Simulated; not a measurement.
**CH6BClSi: single points with varied inputs**

How do the results and run time of CH6BClSi respond when the settings are drawn wide?

Program: an electronic-structure code, Gaussian basis. Level of theory: the settings change from run to run. These are calculated values, not measurements.

## 1. The geometry

An earlier PBE0-D4 in a triple-zeta def2 set relaxation fixed the geometry.

SMILES `BC[SiH2]Cl`, 10 atoms, charge 0, spin multiplicity 1.

Atoms are counted from 1 here; the program's logs count them from 0.

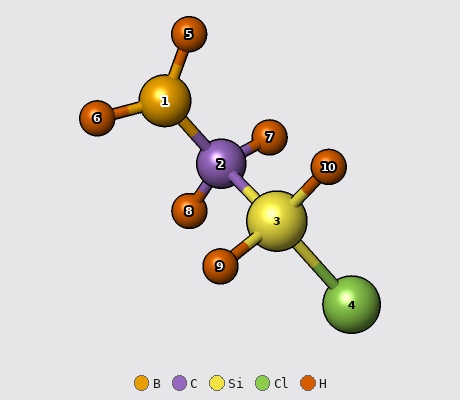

The geometry (boron amber, carbon purple, silicon yellow, chlorine green, hydrogen orange); atoms are numbered from 1 in the order of the file.

As a file:

```
B    -1.2848    0.9505    0.1109
C    -0.5991   -0.3514   -0.3375
Si    1.2057   -0.3259    0.1748
Cl    2.0913   -2.0785   -0.4424
H    -1.2825    1.9162   -0.5966
H    -1.7807    1.0365    1.1971
H    -0.5622   -0.4841   -1.4237
H    -0.9955   -1.2520    0.1425
H     1.3531   -0.2514    1.6465
H     1.9378    0.7889   -0.4688
```

## 2. RPBE/cc-pVTZ

Set apart from the defaults: high accuracy, the search for lower states set to off.

The input, in.yaml:

```yaml
crystal:
  periodic: [false, false, false]
  atoms:
    - {symbol: B, position_ang: [-1.284820, 0.950477, 0.110894]}
    - {symbol: C, position_ang: [-0.599051, -0.351399, -0.337513]}
    - {symbol: Si, position_ang: [1.205650, -0.325866, 0.174832]}
    - {symbol: Cl, position_ang: [2.091277, -2.078547, -0.442384]}
    - {symbol: H, position_ang: [-1.282489, 1.916230, -0.596570]}
    - {symbol: H, position_ang: [-1.780712, 1.036514, 1.197098]}
    - {symbol: H, position_ang: [-0.562170, -0.484119, -1.423748]}
    - {symbol: H, position_ang: [-0.995478, -1.252032, 0.142519]}
    - {symbol: H, position_ang: [1.353082, -0.251379, 1.646545]}
    - {symbol: H, position_ang: [1.937811, 0.788921, -0.468771]}
basis:
  gaussian: {orbitals: cc-pVTZ}
hamiltonian: {xc: {name: RPBE}}
accuracy: high
scf: {lower_state_search: off}
output: {forces: true}
```

Launch:

```
$ dft run in.yaml --threads 2 --pin off --events-out ev --progress --plain --max-ram 4352MiB
```

The program printed:

```text
Functional definition: RPBE
  name "RPBE"
  cite "Hammer, Hansen & Nørskov, Phys. Rev. B 59, 7413 (1999) doi:10.1103/PhysRevB.59.7413"
  cite "Perdew, Burke & Ernzerhof, Phys. Rev. Lett. 77, 3865 (1996) doi:10.1103/PhysRevLett.77.3865"
  parameter kappa = 0.804
  parameter beta = 0.06672455060314922
  exchange = rpbe_x(kappa = kappa, mu = beta*pi^2/3)
  correlation = pbe_c(beta = beta)
these checks for a lower state are left out or cut short: stability, starts, cluster_reference, orbital_swaps, neighbouring_geometries, increment
3722 factors; integrals over basis functions are off by at most 3.9e-9 eV
mean field evaluation 1: about -22203.7745 eV, gradient 5.8e1 eV
mean field evaluation 2: about -22190.6012 eV, gradient 8.4e1 eV
mean field evaluation 4: about -22211.9432 eV, gradient 4.8e0 eV
mean field evaluation 8: about -22211.9885 eV, gradient 9.0e-2 eV
mean field evaluation 16: about -22211.9885 eV, gradient 2.1e-5 eV
mean field -22211.98853455 eV, -816.2755228181 hartree, gradient 3.8e-8 eV, S^2 0.000000; 0 other end points of the search recorded, 0 dependent functions left out
the calculation of the forces begins
reference -22211.98853859 eV, -816.2755229666 hartree; 24, 24 occupied and 188, 188 virtual orbitals, 3722 factors
Total energy: -22211.98853859 eV, -816.2755229666 hartree
Atom 0 at    -1.284820     0.950477     0.110894 Å, force    -0.105487     0.151609     0.044104 eV/Å
Atom 1 at    -0.599051    -0.351399    -0.337513 Å, force    -0.329459    -0.030384    -0.104544 eV/Å
Atom 2 at     1.205650    -0.325866     0.174832 Å, force     0.131517     0.263447     0.163487 eV/Å
Atom 3 at     2.091277    -2.078547    -0.442384 Å, force     0.312024    -0.552429    -0.184938 eV/Å
Atom 4 at    -1.282489     1.916230    -0.596570 Å, force    -0.008641     0.145288    -0.096991 eV/Å
Atom 5 at    -1.780712     1.036514     1.197098 Å, force    -0.077896     0.021391     0.155282 eV/Å
Atom 6 at    -0.562170    -0.484119    -1.423748 Å, force     0.004520    -0.037912    -0.236361 eV/Å
Atom 7 at    -0.995478    -1.252032     0.142519 Å, force    -0.090673    -0.203125     0.096103 eV/Å
Atom 8 at     1.353082    -0.251379     1.646545 Å, force     0.028053     0.026715     0.272774 eV/Å
Atom 9 at     1.937811     0.788921    -0.468771 Å, force     0.136040     0.215400    -0.108916 eV/Å
Dipole moment:    -0.136046     0.042308    -0.016387 e Å
Checks for a lower state left out: stability, starts, cluster_reference, orbital_swaps, neighbouring_geometries, increment
```

Wall time 19 s (2 threads of Arm Neoverse V1, shared host); peak memory 0.85 GiB.

Largest force 0.661 eV/Å, dipole 0.69 D.

## 3. PBE/def2-mTZVP

in.yaml: that of step 2 with these lines changed.

```diff
@@ -14,6 +14,3 @@
 basis:
-  gaussian: {orbitals: cc-pVTZ}
-hamiltonian: {xc: {name: RPBE}}
-accuracy: high
-scf: {lower_state_search: off}
-output: {forces: true}
+  gaussian: {orbitals: def2-mTZVP}
+hamiltonian: {xc: {name: PBE}}
```

The command is unchanged.

The program printed:

```text
Functional definition: PBE
  name "PBE"
  cite "Perdew, Burke & Ernzerhof, Phys. Rev. Lett. 77, 3865 (1996) doi:10.1103/PhysRevLett.77.3865"
  parent pbe
  parameter kappa = 0.804
  parameter beta = 0.06672455060314922
  exchange = pbe_x(kappa = kappa, mu = beta*pi^2/3)
  correlation = pbe_c(beta = beta)
1065 factors; their error is unknown
mean field evaluation 1: about -22191.7070 eV, gradient 6.1e1 eV
mean field evaluation 2: about -22176.1550 eV, gradient 8.9e1 eV
mean field evaluation 4: about -22200.7479 eV, gradient 5.6e0 eV
mean field evaluation 8: about -22200.7781 eV, gradient 2.9e-1 eV
mean field evaluation 16: about -22200.7783 eV, gradient 6.6e-5 eV
mean field -22200.77830863 eV, -815.8635546142 hartree, gradient 6.6e-5 eV, S^2 0.000000; 0 other end points of the search recorded, 0 dependent functions left out
reference -22200.77835557 eV, -815.8635563392 hartree; 24, 24 occupied and 76, 76 virtual orbitals, 1065 factors
Total energy: -22200.77835557 eV, -815.8635563392 hartree
```

Run time: 1.4 s. Hardware: 2 threads of Arm Neoverse V1, shared host.

## 4. B3LYP5/6-31G

Options: density fitting with cc-pVTZ-jkfit, finite nuclei, high accuracy.

in.yaml: that of step 3 with these lines changed.

```diff
@@ -14,3 +14,5 @@
 basis:
-  gaussian: {orbitals: def2-mTZVP}
-hamiltonian: {xc: {name: PBE}}
+  gaussian: {orbitals: 6-31G, fitting: {mean_field: cc-pVTZ-jkfit}, nuclear_model: gaussian}
+hamiltonian: {xc: {name: B3LYP5}}
+accuracy: high
+output: {forces: true}
```

The command is unchanged.

The program printed:

```text
Functional definition: B3LYP5
  name "B3LYP5"
  cite "Stephens, Devlin, Chabalowski & Frisch, J. Phys. Chem. 98, 11623 (1994) doi:10.1021/j100096a001"
  cite "Becke, Phys. Rev. A 38, 3098 (1988) doi:10.1103/PhysRevA.38.3098"
  cite "Lee, Yang & Parr, Phys. Rev. B 37, 785 (1988) doi:10.1103/PhysRevB.37.785"
  cite "Vosko, Wilk & Nusair, Can. J. Phys. 58, 1200 (1980) doi:10.1139/p80-159"
  parameter a0 = 0.2
  parameter ax = 0.72
  parameter ac = 0.81
  exchange = (1 - a0 - ax)*slater_x + ax*b88_x + a0*exact_x
  correlation = (1 - ac)*vwn5_c + ac*lyp_c
580 factors; integrals over basis functions are off by at most 2.4e-3 eV
mean field evaluation 1: about -22201.3192 eV, gradient 4.1e1 eV
mean field evaluation 2: about -22199.4360 eV, gradient 4.6e1 eV
mean field evaluation 4: about -22205.4490 eV, gradient 1.5e0 eV
mean field evaluation 8: about -22205.4552 eV, gradient 8.8e-3 eV
mean field evaluation 16: about -22205.4552 eV, gradient 4.6e-8 eV
mean field -22205.45524604 eV, -816.0354288939 hartree, gradient 4.6e-8 eV, S^2 0.000000; 0 other end points of the search recorded, 0 dependent functions left out
the calculation of the forces begins
reference -22205.45528750 eV, -816.0354304176 hartree; 24, 24 occupied and 32, 32 virtual orbitals, 580 factors
Total energy: -22205.45528750 eV, -816.0354304176 hartree
Atom 0 at    -1.284820     0.950477     0.110894 Å, force    -0.219442     0.250647     0.060917 eV/Å
Atom 1 at    -0.599051    -0.351399    -0.337513 Å, force    -0.405361    -0.216860    -0.216609 eV/Å
Atom 2 at     1.205650    -0.325866     0.174832 Å, force    -0.266410     1.928941     0.872672 eV/Å
Atom 3 at     2.091277    -2.078547    -0.442384 Å, force     1.124157    -2.172502    -0.757283 eV/Å
Atom 4 at    -1.282489     1.916230    -0.596570 Å, force    -0.017863     0.009518     0.019752 eV/Å
Atom 5 at    -1.780712     1.036514     1.197098 Å, force    -0.008836     0.023892    -0.010213 eV/Å
Atom 6 at    -0.562170    -0.484119    -1.423748 Å, force    -0.189168    -0.027184    -0.109820 eV/Å
Atom 7 at    -0.995478    -1.252032     0.142519 Å, force    -0.211153    -0.062135    -0.043074 eV/Å
Atom 8 at     1.353082    -0.251379     1.646545 Å, force     0.039611     0.032315     0.295157 eV/Å
Atom 9 at     1.937811     0.788921    -0.468771 Å, force     0.154464     0.233370    -0.111499 eV/Å
Dipole moment:    -0.232756     0.261035     0.064431 e Å
```

Wall time 2.5 s (2 threads of Arm Neoverse V1, shared host).

Largest force 2.561 eV/Å, dipole 1.71 D.

## 5. B97/def2-mTZVP

This run has charge +1, multiplicity 2.

in.yaml: that of step 4 with these lines changed.

```diff
@@ -14,5 +14,5 @@
 basis:
-  gaussian: {orbitals: 6-31G, fitting: {mean_field: cc-pVTZ-jkfit}, nuclear_model: gaussian}
-hamiltonian: {xc: {name: B3LYP5}}
-accuracy: high
-output: {forces: true}
+  gaussian: {orbitals: def2-mTZVP}
+total_charge: 1
+magnetization: {spin_polarized: true, initial_magnetization: 1}
+hamiltonian: {xc: {name: B97}}
```

Same command.

The program printed:

```text
Functional definition: B97
  name "B97"
  cite "Becke, J. Chem. Phys. 107, 8554 (1997) doi:10.1063/1.475007"
  parameter cx = 0.1943
  parameter cx0 = 0.8094
  parameter cx1 = 0.5073
  parameter cx2 = 0.7481
  parameter css0 = 0.1737
  parameter css1 = 2.3487
  parameter css2 = -2.4868
  parameter cos0 = 0.9454
  parameter cos1 = 0.7471
  parameter cos2 = -4.5961
  exchange = spin_sum(e_x_unif_s*poly(b97_u_x, cx0, cx1, cx2)) + cx*exact_x
  correlation = spin_sum(e_c_pw_same_spin*poly(b97_u_same, css0, css1, css2))
      + integral(e_c_pw_opposite_spin*poly(b97_u_opposite, cos0, cos1, cos2))
938 factors; integrals over basis functions are off by at most 1.1e-3 eV
mean field evaluation 1: about -22187.6454 eV, gradient 4.8e1 eV
mean field evaluation 2: about -22160.5052 eV, gradient 7.4e1 eV
mean field evaluation 4: about -22194.6963 eV, gradient 2.1e1 eV
mean field evaluation 8: about -22198.6047 eV, gradient 4.3e0 eV
mean field evaluation 16: about -22198.9554 eV, gradient 3.2e-1 eV
mean field evaluation 32: about -22199.1335 eV, gradient 1.2e0 eV
mean field evaluation 64: about -22199.0754 eV, gradient 6.6e-1 eV
mean field -22199.16171983 eV, -815.8041460714 hartree, gradient 4.3e-6 eV, S^2 0.754917; 8 other end points of the search recorded, 0 dependent functions left out
reference -22199.16174898 eV, -815.8041471426 hartree; 24, 23 occupied and 76, 77 virtual orbitals, 938 factors
Total energy: -22199.16174898 eV, -815.8041471426 hartree
```

Wall time 28 s (2 threads of Arm Neoverse V1, shared host); peak memory 0.36 GiB.

⟨S²⟩ 0.755.

## 6. PBE0/def2-SVP

Set apart from the defaults: atoms shaken by 0.03 Å.

The input, in.yaml:

```yaml
crystal:
  periodic: [false, false, false]
  atoms:
    - {symbol: B, position_ang: [-1.249040, 0.973135, 0.138030]}
    - {symbol: C, position_ang: [-0.612903, -0.316622, -0.321572]}
    - {symbol: Si, position_ang: [1.195582, -0.325629, 0.200454]}
    - {symbol: Cl, position_ang: [2.079942, -2.110289, -0.448290]}
    - {symbol: H, position_ang: [-1.275914, 1.881986, -0.588934]}
    - {symbol: H, position_ang: [-1.828226, 1.053944, 1.241919]}
    - {symbol: H, position_ang: [-0.587552, -0.525816, -1.407090]}
    - {symbol: H, position_ang: [-0.971489, -1.217810, 0.085246]}
    - {symbol: H, position_ang: [1.318454, -0.207249, 1.631093]}
    - {symbol: H, position_ang: [1.935880, 0.798992, -0.423168]}
basis:
  gaussian: {orbitals: def2-SVP}
hamiltonian: {xc: {name: PBE0}}
output: {forces: true}
```

Same command.

The program printed:

```text
Functional definition: PBE0
  name "PBE0"
  cite "Adamo & Barone, J. Chem. Phys. 110, 6158 (1999) doi:10.1063/1.478522"
  cite "Perdew, Burke & Ernzerhof, Phys. Rev. Lett. 77, 3865 (1996) doi:10.1103/PhysRevLett.77.3865"
  parent pbe
  parameter a = 0.25
  parameter kappa = 0.804
  parameter beta = 0.06672455060314922
  exchange = (1 - a)*pbe_x(kappa = kappa, mu = beta*pi^2/3) + a*exact_x
  correlation = pbe_c(beta = beta)
922 factors; integrals over basis functions are off by at most 1.2e-3 eV
mean field evaluation 1: about -22190.2111 eV, gradient 4.1e1 eV
mean field evaluation 2: about -22188.6995 eV, gradient 4.6e1 eV
mean field evaluation 4: about -22194.4144 eV, gradient 1.1e0 eV
mean field evaluation 8: about -22194.5229 eV, gradient 1.0e-1 eV
mean field evaluation 16: about -22194.5229 eV, gradient 5.0e-5 eV
mean field -22194.52289987 eV, -815.6336725822 hartree, gradient 5.0e-5 eV, S^2 0.000000; 0 other end points of the search recorded, 0 dependent functions left out
the calculation of the forces begins
reference -22194.52292703 eV, -815.6336735802 hartree; 24, 24 occupied and 70, 70 virtual orbitals, 922 factors
Total energy: -22194.52292703 eV, -815.6336735802 hartree
Atom 0 at    -1.249040     0.973135     0.138030 Å, force    -1.305702    -0.332407     1.230460 eV/Å
Atom 1 at    -0.612903    -0.316622    -0.321572 Å, force     1.171235     0.116540    -1.205238 eV/Å
Atom 2 at     1.195582    -0.325629     0.200454 Å, force     0.111976    -0.180990    -1.060996 eV/Å
Atom 3 at     2.079942    -2.110289    -0.448290 Å, force    -0.183144     0.317919     0.174727 eV/Å
Atom 4 at    -1.275914     1.881986    -0.588934 Å, force     0.094558     1.099082    -0.567066 eV/Å
Atom 5 at    -1.828226     1.053944     1.241919 Å, force     0.580642     0.011474    -0.637530 eV/Å
Atom 6 at    -0.587552    -0.525816    -1.407090 Å, force     0.135598     0.549994    -0.072276 eV/Å
Atom 7 at    -0.971489    -1.217810     0.085246 Å, force    -0.804807    -1.518521     1.258443 eV/Å
Atom 8 at     1.318454    -0.207249     1.631093 Å, force     0.112905    -0.093837     0.983265 eV/Å
Atom 9 at     1.935880     0.798992    -0.423168 Å, force     0.086739     0.030746    -0.103790 eV/Å
Dipole moment:    -0.115429     0.076311     0.009027 e Å
```

Wall time 1.9 s (2 threads of Arm Neoverse V1, shared host).

Largest force 2.130 eV/Å, dipole 0.67 D.

## 7. revPBE/def2-TZVP

Set apart from the defaults: density fitting with cc-pVTZ-jkfit.

The input, in.yaml:

```yaml
crystal:
  periodic: [false, false, false]
  atoms:
    - {symbol: B, position_ang: [-1.284820, 0.950477, 0.110894]}
    - {symbol: C, position_ang: [-0.599051, -0.351399, -0.337513]}
    - {symbol: Si, position_ang: [1.205650, -0.325866, 0.174832]}
    - {symbol: Cl, position_ang: [2.091277, -2.078547, -0.442384]}
    - {symbol: H, position_ang: [-1.282489, 1.916230, -0.596570]}
    - {symbol: H, position_ang: [-1.780712, 1.036514, 1.197098]}
    - {symbol: H, position_ang: [-0.562170, -0.484119, -1.423748]}
    - {symbol: H, position_ang: [-0.995478, -1.252032, 0.142519]}
    - {symbol: H, position_ang: [1.353082, -0.251379, 1.646545]}
    - {symbol: H, position_ang: [1.937811, 0.788921, -0.468771]}
basis:
  gaussian: {orbitals: def2-TZVP, fitting: {mean_field: cc-pVTZ-jkfit}}
hamiltonian: {xc: {name: revPBE}}
output: {forces: true}
```

Same command.

The program printed:

```text
Functional definition: revPBE
  name "revPBE"
  cite "Zhang & Yang, Phys. Rev. Lett. 80, 890 (1998) doi:10.1103/PhysRevLett.80.890"
  cite "Perdew, Burke & Ernzerhof, Phys. Rev. Lett. 77, 3865 (1996) doi:10.1103/PhysRevLett.77.3865"
  parameter kappa = 1.245
  parameter beta = 0.06672455060314922
  exchange = pbe_x(kappa = kappa, mu = beta*pi^2/3)
  correlation = pbe_c(beta = beta)
580 factors; integrals over basis functions are off by at most 3.7e-1 eV
mean field evaluation 1: about -22200.1564 eV, gradient 6.0e1 eV
mean field evaluation 2: about -22185.4224 eV, gradient 8.7e1 eV
mean field evaluation 4: about -22209.0252 eV, gradient 5.5e0 eV
mean field evaluation 8: about -22209.0888 eV, gradient 1.0e-1 eV
mean field -22209.08879388 eV, -816.1689593139 hartree, gradient 7.9e-5 eV, S^2 0.000000; 0 other end points of the search recorded, 0 dependent functions left out
the calculation of the forces begins
reference -22209.08885275 eV, -816.1689614773 hartree; 24, 24 occupied and 148, 148 virtual orbitals, 580 factors
Total energy: -22209.08885275 eV, -816.1689614773 hartree
Atom 0 at    -1.284820     0.950477     0.110894 Å, force    -0.077019     0.108546     0.030875 eV/Å
Atom 1 at    -0.599051    -0.351399    -0.337513 Å, force    -0.208171     0.026774    -0.042960 eV/Å
Atom 2 at     1.205650    -0.325866     0.174832 Å, force     0.122282     0.129391     0.094919 eV/Å
Atom 3 at     2.091277    -2.078547    -0.442384 Å, force     0.218665    -0.371201    -0.121611 eV/Å
Atom 4 at    -1.282489     1.916230    -0.596570 Å, force    -0.009593     0.154385    -0.105880 eV/Å
Atom 5 at    -1.780712     1.036514     1.197098 Å, force    -0.084366     0.020744     0.166256 eV/Å
Atom 6 at    -0.562170    -0.484119    -1.423748 Å, force     0.013727    -0.037060    -0.257648 eV/Å
Atom 7 at    -0.995478    -1.252032     0.142519 Å, force    -0.091655    -0.220350     0.111663 eV/Å
Atom 8 at     1.353082    -0.251379     1.646545 Å, force     0.016907     0.022869     0.206640 eV/Å
Atom 9 at     1.937811     0.788921    -0.468771 Å, force     0.099222     0.165904    -0.082254 eV/Å
Dipole moment:    -0.132921     0.035190    -0.019023 e Å
```

Wall time 2.2 s (2 threads of Arm Neoverse V1, shared host).

Largest force 0.448 eV/Å, dipole 0.67 D.

## 8. CAM-B3LYP/pcseg-2

Set apart from the defaults: multiplicity 3, D3(BJ) dispersion.

in.yaml: that of step 7 with these lines changed.

```diff
@@ -14,4 +14,5 @@
 basis:
-  gaussian: {orbitals: def2-TZVP, fitting: {mean_field: cc-pVTZ-jkfit}}
-hamiltonian: {xc: {name: revPBE}}
+  gaussian: {orbitals: pcseg-2}
+magnetization: {spin_polarized: true, initial_magnetization: 2}
+hamiltonian: {xc: {name: CAM-B3LYP}, dispersion: d3bj}
 output: {forces: true}
```

Launched as before.

The program printed:

```text
Functional definition: CAM-B3LYP
  name "CAM-B3LYP"
  cite "Yanai, Tew & Handy, Chem. Phys. Lett. 393, 51 (2004) doi:10.1016/j.cplett.2004.06.011"
  cite "Iikura, Tsuneda, Yanai & Hirao, J. Chem. Phys. 115, 3540 (2001) doi:10.1063/1.1383587"
  cite "Becke, Phys. Rev. A 38, 3098 (1988) doi:10.1103/PhysRevA.38.3098"
  cite "Lee, Yang & Parr, Phys. Rev. B 37, 785 (1988) doi:10.1103/PhysRevB.37.785"
  cite "Vosko, Wilk & Nusair, Can. J. Phys. 58, 1200 (1980) doi:10.1139/p80-159"
  parameter alpha = 0.19
  parameter beta = 0.46
  parameter omega = 0.33/bohr
  parameter ac = 0.81
  # Exact exchange under (alpha + beta erf(omega r))/r, Becke's under what is left of 1/r.
  exchange = (1 - alpha - beta)*b88_x + beta*b88_x_sr(omega) + alpha*exact_x + beta*exact_x_lr(omega)
  correlation = (1 - ac)*vwn5_c + ac*lyp_c
1206 factors; their error is unknown
304 factors; integrals over basis functions are off by at most 1.4e-5 eV
mean field evaluation 1: about -22196.4682 eV, gradient 4.2e1 eV
mean field evaluation 2: about -22170.3265 eV, gradient 7.4e1 eV
mean field evaluation 4: about -22205.5760 eV, gradient 1.6e1 eV
mean field evaluation 8: about -22207.3302 eV, gradient 5.5e0 eV
mean field evaluation 16: about -22208.2063 eV, gradient 1.6e-2 eV
mean field evaluation 32: about -22207.2394 eV, gradient 7.5e0 eV
mean field -22208.20628038 eV, -816.1365275410 hartree, gradient 7.9e-6 eV, S^2 2.007878; 4 other end points of the search recorded, 0 dependent functions left out
the calculation of the forces begins
reference -22208.20642998 eV, -816.1365330388 hartree; 25, 23 occupied and 187, 189 virtual orbitals, 1206 factors
Total energy: -22208.39206858 eV, -816.1433551314 hartree
Atom 0 at    -1.284820     0.950477     0.110894 Å, force     1.525688    -3.350930    -1.259672 eV/Å
Atom 1 at    -0.599051    -0.351399    -0.337513 Å, force     0.970876     0.611768     0.586228 eV/Å
Atom 2 at     1.205650    -0.325866     0.174832 Å, force    -0.140163     0.347855     0.133418 eV/Å
Atom 3 at     2.091277    -2.078547    -0.442384 Å, force     0.239823    -0.274544    -0.068843 eV/Å
Atom 4 at    -1.282489     1.916230    -0.596570 Å, force    -0.670469     1.784936     0.193065 eV/Å
Atom 5 at    -1.780712     1.036514     1.197098 Å, force    -0.887283     1.400342     0.956330 eV/Å
Atom 6 at    -0.562170    -0.484119    -1.423748 Å, force    -0.501161    -0.269395    -0.131376 eV/Å
Atom 7 at    -0.995478    -1.252032     0.142519 Å, force    -0.427719    -0.174211    -0.340893 eV/Å
Atom 8 at     1.353082    -0.251379     1.646545 Å, force    -0.029989     0.008040    -0.127730 eV/Å
Atom 9 at     1.937811     0.788921    -0.468771 Å, force    -0.079603    -0.083861     0.059472 eV/Å
Dipole moment:    -0.368007     0.310513     0.052438 e Å
```

Wall time 28 s (2 threads of Arm Neoverse V1, shared host); peak memory 0.94 GiB.

Largest force 3.891 eV/Å, dipole 2.33 D, ⟨S²⟩ 2.008.

(Continued in part 2 of 2.)
